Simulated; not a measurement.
# Excited configurations of Po³⁷⁺

Aim: excitation energies and quantum defects of the outer electron of Po³⁷⁺, by total-energy differences.

Method: Dirac Kohn-Sham, PBE, spin-unpolarised, spherical densities, finite nucleus; open shells are shared between the two j in proportion to 2j + 1. Code: a radial shooting solver on a logarithmic mesh, Libxc functionals.

**1. The system**

```
element            : polonium (Z = 84)
charge             : +37
electrons          : 47
configuration      : [Kr] 4d10 4f1
nuclear rms radius : 5.5628 fm
```

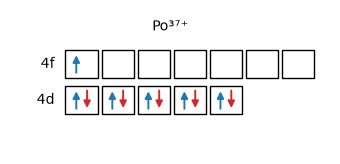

Occupation of the outer shells (arrows by Hund's rule).

**2. Ground configuration: [Kr] 4d10 4f1**

The run's settings:

```text
Z 84
configuration [Kr] 4d10 4f1
relativity Dirac
functional pbe,pbe
spin unpolarised
j_filling average
nucleus finite rms 5.5628 fm
c 137.035999084
```

The run is started by

```bash
> python run_ks.py task.json out
```

This one command runs every case of the session in turn.

**3. The ion: [Kr] 4d10**

Changes since step 2:

```diff
@@ -1,3 +1,3 @@
 Z 84
-configuration [Kr] 4d10 4f1
+configuration [Kr] 4d10
 relativity Dirac
```

**4. Outer electron in 5s: [Kr] 4d10 5s1**

Changes since step 3:

```diff
@@ -1,3 +1,3 @@
 Z 84
-configuration [Kr] 4d10
+configuration [Kr] 4d10 5s1
 relativity Dirac
```

**5. Outer electron in 5p: [Kr] 4d10 5p1**

Changes since step 4:

```diff
@@ -1,3 +1,3 @@
 Z 84
-configuration [Kr] 4d10 5s1
+configuration [Kr] 4d10 5p1
 relativity Dirac
```

**6. Outer electron in 5d: [Kr] 4d10 5d1**

Changes since step 5:

```diff
@@ -1,3 +1,3 @@
 Z 84
-configuration [Kr] 4d10 5p1
+configuration [Kr] 4d10 5d1
 relativity Dirac
```

**7. Outer electron in 5f: [Kr] 4d10 5f1**

Changes since step 6:

```diff
@@ -1,3 +1,3 @@
 Z 84
-configuration [Kr] 4d10 5d1
+configuration [Kr] 4d10 5f1
 relativity Dirac
```

**8. Outer electron in 6s: [Kr] 4d10 6s1**

Changes since step 7:

```diff
@@ -1,3 +1,3 @@
 Z 84
-configuration [Kr] 4d10 5f1
+configuration [Kr] 4d10 6s1
 relativity Dirac
```

**9. Outer electron in 6p: [Kr] 4d10 6p1**

Changes since step 8:

```diff
@@ -1,3 +1,3 @@
 Z 84
-configuration [Kr] 4d10 6s1
+configuration [Kr] 4d10 6p1
 relativity Dirac
```

**10. Outer electron in 6d: [Kr] 4d10 6d1**

Changes since step 9:

```diff
@@ -1,3 +1,3 @@
 Z 84
-configuration [Kr] 4d10 6p1
+configuration [Kr] 4d10 6d1
 relativity Dirac
```

**11. Outer electron in 6f: [Kr] 4d10 6f1**

Changes since step 10:

```diff
@@ -1,3 +1,3 @@
 Z 84
-configuration [Kr] 4d10 6d1
+configuration [Kr] 4d10 6f1
 relativity Dirac
```

**12. Outer electron in 7s: [Kr] 4d10 7s1**

Changes since step 11:

```diff
@@ -1,3 +1,3 @@
 Z 84
-configuration [Kr] 4d10 6f1
+configuration [Kr] 4d10 7s1
 relativity Dirac
```

**13. Outer electron in 7p: [Kr] 4d10 7p1**

Changes since step 12:

```diff
@@ -1,3 +1,3 @@
 Z 84
-configuration [Kr] 4d10 7s1
+configuration [Kr] 4d10 7p1
 relativity Dirac
```

**14. Outer electron in 7d: [Kr] 4d10 7d1**

Changes since step 13:

```diff
@@ -1,3 +1,3 @@
 Z 84
-configuration [Kr] 4d10 7p1
+configuration [Kr] 4d10 7d1
 relativity Dirac
```

What does the calculation give? Wanted: for each run, outer orbital; excitation; binding; n*; quantum defect; <r>.

The runs gave:

```csv
outer orbital,excitation (eV),binding (eV),n*,quantum defect,<r> (bohr)
5s,286.63,1262.3,3.945,1.055,0.6240
5p,387.77,1161.2,4.113,0.887,0.6664
5d,510.79,1038.2,4.350,0.650,0.6851
5f,627.00,921.96,4.616,0.384,0.6883
6s,749.95,799.02,4.959,1.041,0.9789
6p,802.14,746.82,5.129,0.871,1.038
6d,866.63,682.34,5.366,0.634,1.074
6f,927.35,621.62,5.622,0.378,1.097
7s,995.74,553.23,5.959,1.041,1.409
7p,1026.5,522.48,6.132,0.868,1.484
7d,1064.8,484.16,6.370,0.630,1.538
```

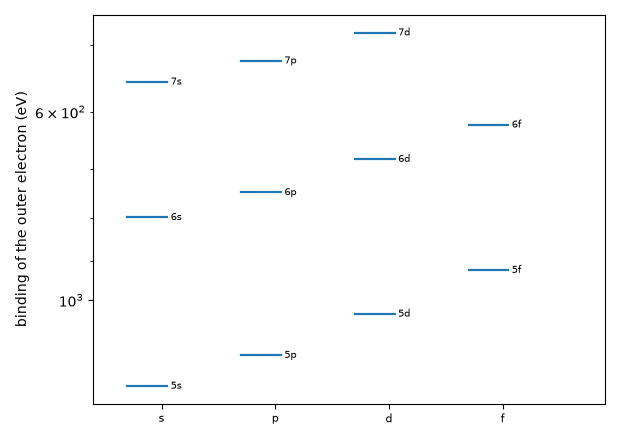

Term scheme by angular momentum, binding on a logarithmic scale.

**Reading.** Binding is E(ion) − E, and n* = 38/√(2·binding) in atomic units. The Δ-SCF energy to the ion that was run is 1549.0 eV (NIST's first ionisation energy, to the ion's ground state: 1570 eV, theoretical). Mean quantum defects: s 1.05, p 0.88, d 0.64, f 0.38. Self-interaction in the functional shifts them, so they are the method's values and not measured ones. Spin polarisation and multiplet splitting are left out, so open shells lie too high by an amount that depends on their filling. Sharing an open shell by 2j + 1 raises it above the true ground level by a part of the spin-orbit splitting, which enters the differences from NIST.

Time and hardware: 13 timed runs behind this needed 0.13 to 0.16 s of wall time each (median 0.16 s), on one thread of Arm Neoverse N1. The hosts were shared with other jobs.
